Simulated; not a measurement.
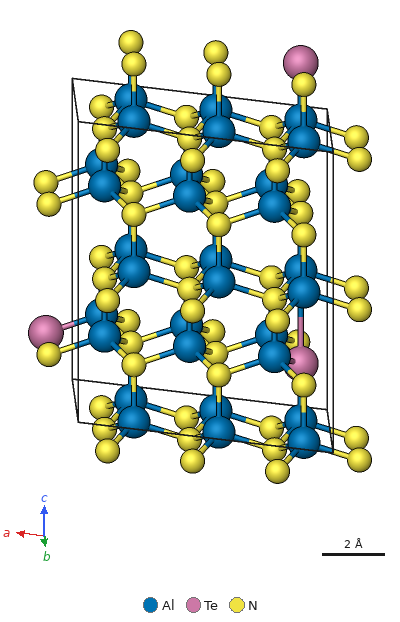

*The structure as given in the input (ball-and-stick view of the cell of the calculation, seen at an oblique angle; bonded neighbours outside the cell are drawn too). An atom can appear more than once, as a periodic image.*

# Field-gradient calculation, with input and output: Al₂₄TeN₂₃ (part 1 of 3)

- system: Al₂₄TeN₂₃ (defect cell, 48 atoms in the cell)
- method: DFT, PBE, plane waves, PAW, spin-polarised (unnamed code)

The structure derives from an entry of the Crystallography Open Database.

Input file
```yaml
crystal:
  lattice:
    - [9.339, 0.0, 0.0]
    - [-3.113, 5.391874164, 0.0]
    - [0.0, 0.0, 9.962]
  atoms:
    - { symbol: Al, position: [0.1111111111, 0.3333333334, 0.0] }
    - { symbol: Al, position: [0.1111111111, 0.3333333334, 0.5] }
    - { symbol: Al, position: [0.1111111111, 0.8333333334, 0.0] }
    - { symbol: Al, position: [0.1111111111, 0.8333333334, 0.5] }
    - { symbol: Al, position: [0.4444444444, 0.3333333334, 0.0] }
    - { symbol: Al, position: [0.4444444444, 0.3333333334, 0.5] }
    - { symbol: Al, position: [0.4444444444, 0.8333333334, 0.0] }
    - { symbol: Al, position: [0.4444444444, 0.8333333334, 0.5] }
    - { symbol: Al, position: [0.7777777778, 0.3333333334, 0.0] }
    - { symbol: Al, position: [0.7777777778, 0.3333333334, 0.5] }
    - { symbol: Al, position: [0.7777777778, 0.8333333334, 0.0] }
    - { symbol: Al, position: [0.7777777778, 0.8333333334, 0.5] }
    - { symbol: Al, position: [0.2222222222, 0.1666666666, 0.25] }
    - { symbol: Al, position: [0.2222222222, 0.1666666666, 0.75] }
    - { symbol: Al, position: [0.2222222222, 0.6666666666, 0.25] }
    - { symbol: Al, position: [0.2222222222, 0.6666666666, 0.75] }
    - { symbol: Al, position: [0.5555555556, 0.1666666666, 0.25] }
    - { symbol: Al, position: [0.5555555556, 0.1666666666, 0.75] }
    - { symbol: Al, position: [0.5555555556, 0.6666666666, 0.25] }
    - { symbol: Al, position: [0.5555555556, 0.6666666666, 0.75] }
    - { symbol: Al, position: [0.8888888889, 0.1666666666, 0.25] }
    - { symbol: Al, position: [0.8888888889, 0.1666666666, 0.75] }
    - { symbol: Al, position: [0.8888888889, 0.6666666666, 0.25] }
    - { symbol: Al, position: [0.8888888889, 0.6666666666, 0.75] }
    - { symbol: Te, position: [0.1111111111, 0.3333333334, 0.19], spin: 1.0 }
    - { symbol: "N", position: [0.1111111111, 0.3333333334, 0.69] }
    - { symbol: "N", position: [0.1111111111, 0.8333333334, 0.19] }
    - { symbol: "N", position: [0.1111111111, 0.8333333334, 0.69] }
    - { symbol: "N", position: [0.4444444444, 0.3333333334, 0.19] }
    - { symbol: "N", position: [0.4444444444, 0.3333333334, 0.69] }
    - { symbol: "N", position: [0.4444444444, 0.8333333334, 0.19] }
    - { symbol: "N", position: [0.4444444444, 0.8333333334, 0.69] }
    - { symbol: "N", position: [0.7777777778, 0.3333333334, 0.19] }
    - { symbol: "N", position: [0.7777777778, 0.3333333334, 0.69] }
    - { symbol: "N", position: [0.7777777778, 0.8333333334, 0.19] }
    - { symbol: "N", position: [0.7777777778, 0.8333333334, 0.69] }
    - { symbol: "N", position: [0.2222222222, 0.1666666666, 0.44] }
    - { symbol: "N", position: [0.2222222222, 0.1666666666, 0.94] }
    - { symbol: "N", position: [0.2222222222, 0.6666666666, 0.44] }
    - { symbol: "N", position: [0.2222222222, 0.6666666666, 0.94] }
    - { symbol: "N", position: [0.5555555556, 0.1666666666, 0.44] }
    - { symbol: "N", position: [0.5555555556, 0.1666666666, 0.94] }
    - { symbol: "N", position: [0.5555555556, 0.6666666666, 0.44] }
    - { symbol: "N", position: [0.5555555556, 0.6666666666, 0.94] }
    - { symbol: "N", position: [0.8888888889, 0.1666666666, 0.44] }
    - { symbol: "N", position: [0.8888888889, 0.1666666666, 0.94] }
    - { symbol: "N", position: [0.8888888889, 0.6666666666, 0.44] }
    - { symbol: "N", position: [0.8888888889, 0.6666666666, 0.94] }
magnetization:
  spin_polarized: true
kpoints:
  mp_grid: { grid: [3, 4, 2] }
scf:
  occupations: { method: fermi_dirac, width: 0.01 }
hamiltonian:
  xc: pbe
  pseudopotentials: { kind: paw, source: jth }
output:
  forces: true
  stress: true
  populations: true
  efg:
    quadrupole_moments_barn: { Al: 0.1466, "N": 0.02044 }
    contact_densities: true
  write_density: true
  write_potential: true
  elf: true
  volumetric_format: npy
basis:
  ecutwfc: "36.7 Ry"
```

Hardware: 4 threads of Arm Neoverse V2, 24 GiB of memory available, shared host.

Launched with:
```bash
dft run input.yaml --threads 4 --pin off --max-ram 8192MiB --backend cpu --events-out ev --progress --plain --runs-dir out
```

Log
```
Warning: basis.ecutwfc = 499.3289376138798 eV is below the records' recommended 1320 eV, and the density's cutoff is lower with it unless basis.ecutrho_ratio is high enough to keep the records' density cutoff: compare with a run at a higher cutoff
Warning: [file] the checks of this Al dataset prove no rule for summing its radial tables, as where they were carried onto another mesh than they were made on, and Gregory's rule is taken, under which a leading mesh point left out moves its sums only by what lay on the interval it spanned. That does not make them correct, and they differ from Quantum ESPRESSO's on this file; a re-export a fraction of a mesh step off can move them. hamiltonian.pseudopotentials.radial_quadrature: simpson_from_first_knot sums it by `pw.x`'s rule; on a PAW file no value gives `pw.x`'s numbers. What more to know: hamiltonian.pseudopotentials.radial_quadrature, in the input reference
Warning: [file] the checks of this Te dataset prove no rule for summing its radial tables, as where they were carried onto another mesh than they were made on, and Gregory's rule is taken, under which a leading mesh point left out moves its sums only by what lay on the interval it spanned. That does not make them correct, and they differ from Quantum ESPRESSO's on this file; a re-export a fraction of a mesh step off can move them. hamiltonian.pseudopotentials.radial_quadrature: simpson_from_first_knot sums it by `pw.x`'s rule; on a PAW file no value gives `pw.x`'s numbers. What more to know: hamiltonian.pseudopotentials.radial_quadrature, in the input reference
Warning: [file] the checks of this N dataset prove no rule for summing its radial tables, as where they were carried onto another mesh than they were made on, and Gregory's rule is taken, under which a leading mesh point left out moves its sums only by what lay on the interval it spanned. That does not make them correct, and they differ from Quantum ESPRESSO's on this file; a re-export a fraction of a mesh step off can move them. hamiltonian.pseudopotentials.radial_quadrature: simpson_from_first_knot sums it by `pw.x`'s rule; on a PAW file no value gives `pw.x`'s numbers. What more to know: hamiltonian.pseudopotentials.radial_quadrature, in the input reference
Te: output.efg is read without spin–orbit coupling, which moves field gradients at and beside such atoms by some per cent and up to a factor of two; PAW files take it under magnetization.noncollinear and magnetization.spin_orbit
Engine: dft, aarch64-unknown-linux-gnu
Pseudopotentials: kind: paw
Pseudopotential: Al, paw, valence charge 3, recommended cutoff 570 eV (normal), Al.paw
Pseudopotential: Te, paw, valence charge 6, recommended cutoff 540 eV (normal), Te.paw
Pseudopotential: N, paw, valence charge 5, recommended cutoff 1320 eV (normal), N.paw
Functional definition: PBE
  parameter kappa = 0.804
  parameter beta = 0.06672455060314922
  exchange = pbe_x(kappa = kappa, mu = beta*pi^2/3)
  correlation = pbe_c(beta = beta)
Crystal: 48 atoms, lattice volume = 501.634 Å³
Basis set: ecut = 499.3289376138798 eV, 12707 PW (Γ), exchange–correlation on 144×96×150 points (8 copies of the dense FFT grid, shifted against one another)
Bands: 145, of which v1, the nominal top of the filled ones, is band 97 counted from 1 (96 counted from 0)
Symmetry: 1 space group operations
Space group: P1 (ITA 1), of the structure as read, at distance tolerance 7.9e-5 Å
Magnetic group: BNS 1.1 (UNI 1), of the structure as read, at distance tolerance 7.9e-5 Å
k-points: 14 of 24 (time reversal used)
Non-local potential: Al, projectors of the file, l = 0: 2, l = 1: 2
Non-local potential: Te, projectors of the file, l = 0: 2, l = 1: 2
Non-local potential: N, projectors of the file, l = 0: 2, l = 1: 2
PAW form: soft (Blöchl's): semilocal exchange-correlation on the pseudo side does not see the compensation charge
PAW one-centre angular grid: Al, 110 points (default); XC on 64 Gauss nodes
PAW one-centre angular grid: Te, 110 points (default); XC on 64 Gauss nodes
PAW one-centre angular grid: N, 110 points (default); XC on 64 Gauss nodes
Initial density: superposition of atomic densities (chi_scale 0.1, normalization cell, long waves kept (reshape's long-wave potential 0.31 eV rms))
Starting moments: Σ|m| = 1 μB on 1 of 48 sites
Initial wavefunctions: pseudopotential atomic-orbital guess
Functional: x = pbe(κ = 0.804, μ = 0.2195149727645171), c = pbe(β = 0.06672455060314922)
SCF iter   1: F=—  HF=-26729.635615 eV  |F-HF|=—  |Δ(HF+E_count)|=         —  Δρ=6.78e-2 (↑6.76e-2 ↓6.78e-2)  dr2=1.10e2  dr2_m=7.12e-2  M=0.531 μB ∫|m|=0.536 μB  β_m=0.30  ethr=3.10e-3  ⟨swp⟩=9.0  Hψ=28786  notcnv=0  defer=718
preconditioner: auto → Kerker (q_TF=auto, 2.327 Å⁻¹)  [metal: Δε(μ)=0.011 eV  Ē_g=14.169 eV  σ=0.010 eV  W_gap=0.27  n_scr=96 (ndim 8)  ℏωp=23.0 eV  f_vac=0.002  D(μ)=8.55/eV (n_scr^D=48)]
spin=Collinear: Kerker preconditioning applied to the charge; magnetization (m = ρ↑ − ρ↓) channel mixes plain (no charge-response kernel on spin).
SCF iter   2: F=—  HF=-26708.058321 eV  |F-HF|=—  |Δ(HF+E_count)|=    2.16e1  Δρ=3.77e-2 (↑3.73e-2 ↓3.77e-2)  dr2=3.60e1  dr2_m=3.65e-2  M=0.549 μB ∫|m|=0.554 μB  β_m=0.30  ethr=3.10e-3  ⟨swp⟩=3.0  Hψ=7706  notcnv=0  defer=1189
SCF iter   3: F=—  HF=-26699.231890 eV  |F-HF|=—  |Δ(HF+E_count)|=    8.83e0  Δρ=1.74e-2 (↑1.68e-2 ↓1.74e-2)  dr2=3.82e0  dr2_m=1.94e-2  M=0.557 μB ∫|m|=0.571 μB  β_m=0.30  ethr=3.10e-3  ⟨swp⟩=4.5  Hψ=7362  notcnv=0  defer=1193
SCF iter   4: F=—  HF=-26698.903714 eV  |F-HF|=—  |Δ(HF+E_count)|=   3.28e-1  Δρ=3.46e-3 (↑3.05e-3 ↓3.46e-3)  dr2=3.64e-1  dr2_m=1.02e-2  M=0.612 μB ∫|m|=0.620 μB  β_m=0.30  ethr=1.98e-3  ⟨swp⟩=2.5  Hψ=4466  notcnv=0  defer=1203
SCF iter   5: F=—  HF=-26698.932836 eV  |F-HF|=—  |Δ(HF+E_count)|=   2.91e-2  Δρ=2.38e-3 (↑2.37e-3 ↓2.38e-3)  dr2=2.03e-1  dr2_m=5.58e-3  M=0.650 μB ∫|m|=0.660 μB  β_m=0.30  ethr=1.89e-4  ⟨swp⟩=3.3  Hψ=4496  notcnv=0  defer=1201
SCF iter   6: F=—  HF=-26698.924549 eV  |F-HF|=—  |Δ(HF+E_count)|=   8.29e-3  Δρ=1.36e-3 (↑1.27e-3 ↓1.36e-3)  dr2=4.09e-2  dr2_m=3.12e-3  M=0.687 μB ∫|m|=0.699 μB  β_m=0.30  ethr=1.05e-4  ⟨swp⟩=4.1  Hψ=5326  notcnv=0  defer=1197
SCF iter   7: F=—  HF=-26698.922655 eV  |F-HF|=—  |Δ(HF+E_count)|=   1.89e-3  Δρ=1.11e-3 (↑1.08e-3 ↓1.11e-3)  dr2=2.58e-2  dr2_m=1.84e-3  M=0.725 μB ∫|m|=0.739 μB  β_m=0.30  ethr=2.12e-5  ⟨swp⟩=3.7  Hψ=4979  notcnv=0  defer=1184
Mixer restart at iter 7: flushing history
spin-set hold released at iteration 7 (site moments contracting): the magnetisation degrees of freedom join the quasi-Newton model from the next iteration; the mixer history was flushed
SCF iter   8: F=—  HF=-26698.923704 eV  |F-HF|=—  |Δ(HF+E_count)|=   1.05e-3  Δρ=8.40e-4 (↑8.40e-4 ↓8.37e-4)  dr2=2.07e-2  dr2_m=1.10e-3  M=0.743 μB ∫|m|=0.760 μB  β_m=0.65  ethr=1.34e-5  ⟨swp⟩=2.7  Hψ=3157  notcnv=0  defer=1184
preconditioner: auto → Resta (q_TF=auto, 2.327 Å⁻¹)  ε∞=4.1  [insulator: Δε(μ)=0.035 eV  Ē_g=13.167 eV  σ=0.010 eV  W_gap=0.52  n_scr=96 (ndim 8)  ℏωp=23.0 eV  f_vac=0.003  D(μ)=3.25/eV (n_scr^D=10)  ε∞_Penn≈4.1]
spin=Collinear: Resta preconditioning applied to the charge; magnetization (m = ρ↑ − ρ↓) channel mixes plain (no charge-response kernel on spin).
SCF iter   9: F=—  HF=-26698.924544 eV  |F-HF|=—  |Δ(HF+E_count)|=   8.40e-4  Δρ=2.15e-4 (↑2.15e-4 ↓1.95e-4)  dr2=1.28e-3  dr2_m=1.46e-5  M=0.766 μB ∫|m|=0.803 μB  β_m=0.75  ethr=1.07e-5  ⟨swp⟩=5.3  Hψ=6144  notcnv=0  defer=1184
SCF iter  10: F=—  HF=-26698.924178 eV  |F-HF|=—  |Δ(HF+E_count)|=   3.65e-4  Δρ=1.07e-4 (↑9.92e-5 ↓1.07e-4)  dr2=3.23e-4  dr2_m=2.14e-6  M=0.766 μB ∫|m|=0.802 μB  β_m=0.74  ethr=6.64e-7  ⟨swp⟩=3.4  Hψ=7366  notcnv=0  defer=1184
SCF iter  11: F=—  HF=-26698.924122 eV  |F-HF|=—  |Δ(HF+E_count)|=   5.65e-5  Δρ=4.74e-5 (↑4.74e-5 ↓4.25e-5)  dr2=4.09e-5  dr2_m=5.64e-7  M=0.765 μB ∫|m|=0.801 μB  β_m=0.76  ethr=1.67e-7  ⟨swp⟩=2.0  Hψ=5260  notcnv=0  defer=1184
SCF iter  12: F=—  HF=-26698.923272 eV  |F-HF|=—  |Δ(HF+E_count)|=   8.49e-4  Δρ=1.20e-5 (↑1.20e-5 ↓1.09e-5)  dr2=2.05e-6  dr2_m=1.15e-7  M=0.764 μB ∫|m|=0.801 μB  β_m=0.82  ethr=2.12e-8  ⟨swp⟩=2.1  Hψ=6741  notcnv=0  defer=1184
SCF iter  13: F=—  HF=-26698.923273 eV  |F-HF|=—  |Δ(HF+E_count)|=   8.22e-7  Δρ=6.34e-6 (↑6.34e-6 ↓5.52e-6)  dr2=5.48e-7  dr2_m=2.74e-8  M=0.764 μB ∫|m|=0.800 μB  β_m=0.75  ethr=1.06e-9  ⟨swp⟩=3.0  Hψ=6136  notcnv=0  defer=1184
SCF iter  14: F=—  HF=-26698.923273 eV  |F-HF|=—  |Δ(HF+E_count)|=   3.03e-8  Δρ=2.34e-6 (↑2.34e-6 ↓2.05e-6)  dr2=5.99e-8  dr2_m=1.16e-8  M=0.764 μB ∫|m|=0.800 μB  β_m=0.81  ethr=5.18e-11  ⟨swp⟩=30.3  Hψ=57967  notcnv=0
SCF iter  15: F=—  HF=-26698.923273 eV  |F-HF|=—  |Δ(HF+E_count)|=   6.45e-8  Δρ=9.69e-7 (↑9.69e-7 ↓7.76e-7)  dr2=6.71e-9  dr2_m=2.18e-9  M=0.763 μB ∫|m|=0.800 μB  β_m=0.89  ethr=3.10e-11  ⟨swp⟩=10.4  Hψ=27444  notcnv=0
SCF iter  16: F=—  HF=-26698.923273 eV  |F-HF|=—  |Δ(HF+E_count)|=   1.24e-8  Δρ=5.17e-7 (↑4.60e-7 ↓5.17e-7)  dr2=2.63e-9  dr2_m=4.76e-10  M=0.763 μB ∫|m|=0.800 μB  β_m=0.83  ethr=3.48e-12  ⟨swp⟩=10.0  Hψ=25446  notcnv=0
SCF iter  17: F=-26698.923273 eV  HF=-26698.923273 eV  |F-HF|=5.09e-10  |Δ(HF+E_count)|=   2.45e-9  Δρ=2.07e-7 (↑2.07e-7 ↓1.83e-7)  dr2=1.33e-10  dr2_m=1.45e-10  M=0.763 μB ∫|m|=0.800 μB  ethr=1.36e-12  ⟨swp⟩=9.4  Hψ=24574  notcnv=0
SCF 1 converged in 17 iterations: F = -26698.923273 eV  dr2 = 1.33e-10
  greatest PAW one-centre occupation: 0.723 electrons in one spin orbital (limit 2), on the Te atom at site 24 (counted from 0), in its partial waves of l = 0
```

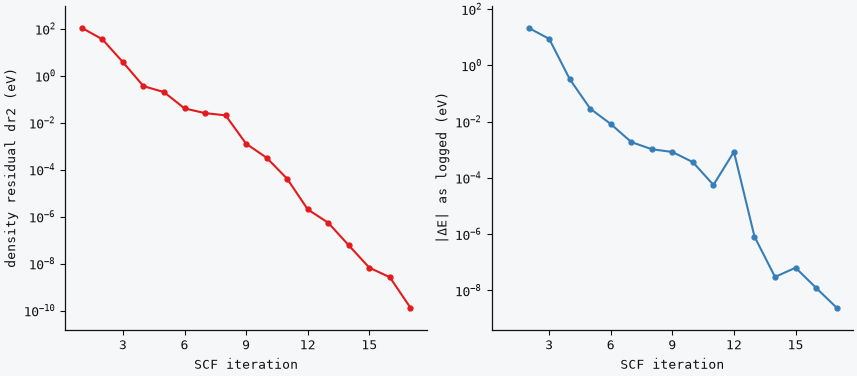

*Convergence of the self-consistent field: density residual dr2 and size of the energy change against the SCF iteration.*

The residual falls at every step.

```
SCF converged after 17 iterations
Magnetization: 0.7633 μB (96.8816 up, 96.1184 down)
Absolute magnetization: 0.7998 μB (∫|ρ↑−ρ↓|, with the PAW one-centre terms)
Spin contamination: 0.0026 ħ² per cell (⟨S²⟩ above its minimum at these occupations)
Per-site moments (μB) at R_I (Å): [(0.008133944840407277, 0.78077175), (0.00016072585418482177, 0.7807717499999998), (0.0015347583338133255, 0.78077175), (0.0016584863365896611, 0.7807717499999998), (0.0004907103853659537, 0.78077175), (0.001413202401685678, 0.7807717499999998), (0.0005091022739677838, 0.78077175), (0.0013584554195757602, 0.7807717499999998), (0.0008363156466778865, 0.78077175), (0.001417002638961981, 0.7807717499999998), (0.0009284895464091448, 0.78077175), (0.0013672803831025516, 0.7807717499999998), (0.012860932844628274, 0.7807717500000001), (0.0015461118275485707, 0.7807717499999998), (0.012878419972908978, 0.7807717500000001), (0.0016591793480932135, 0.7807717499999998), (0.0012703488563216977, 0.7807717500000001), (0.0005210729005292576, 0.7807717499999998), (0.0013968588566047808, 0.7807717500000001), (0.00040186423901154936, 0.7807717499999998), (0.011400323157659662, 0.7807717500000001), (0.0010583543676996449, 0.7807717499999998), (0.00308964913186255, 0.7807717500000001), (0.00032790758791883737, 0.7807717499999998), (-0.00298577702670665, 0.78077175), (4.837251949181429e-5, 0.7807717499999998), (-0.0034609101991572577, 0.78077175), (0.002703680355446699, 0.7807717499999998), (0.002119739780320915, 0.78077175), (0.0014937060686948825, 0.7807717499999998), (0.0018025461917842293, 0.78077175), (0.0014465555032046995, 0.7807717499999998), (0.0033479468738432166, 0.78077175), (0.0010388212608790394, 0.7807717499999998), (0.003476135176747252, 0.78077175), (0.0013234754465269636, 0.7807717499999998), (0.006137972238916858, 0.7807717500000001), (0.012086058036487882, 0.7807717499999998), (0.006027476918506633, 0.7807717500000001), (0.01259537523106517, 0.7807717499999998), (0.0006941627965698752, 0.7807717500000001), (0.0024245640947838775, 0.7807717499999998), (0.0002934994548476554, 0.7807717500000001), (0.0010147520001597403, 0.7807717499999998), (0.0023046898203168266, 0.7807717500000001), (0.006248258673801411, 0.7807717499999998), (-0.00032061028231670477, 0.7807717500000001), (6.148542408925861e-5, 0.7807717499999998)]
Free energy (F): -26698.923273 eV
Harris-Foulkes:  -26698.923273 eV  (|F-HF|=5.09e-10)
Internal energy: -26698.922203 eV  (E = F + TS)
E sigma→0 (E₀):  -26698.922738 eV
Entropy (-TS):   -0.001070 eV (-0.022 meV/atom)
Fermi energy:    11.913586 eV
--- Per-component energies (eV) ---
  E_band       = 449.130036
  E_kinetic    = 4512.464380
  E_local      = -5557.376600  (includes V_loc(G=0)·N_el)
  E_nonlocal   = 1085.847592
  E_hartree    = 1788.821542
  E_xc         = -2583.888633
  E_vxc        = -2902.948640  (∫ρ·V_xc dr)
  E_paw        = -18759.080863  (= ΣΔE_a)
  E_vpaw       = -266.490511  (= ΣTr[D̂ρ^β])
  E_aug_tail   = -0.009111  (compensation charges beyond the density's cutoff)
  E_ewald      = -7185.700510
  E_smearing   = -0.001070  (= −TS)
  E_closure    = 0.000000  (closes the sum)
  Σ components = -26698.923273   (vs F -26698.923273, Δ=0.00e0)
```
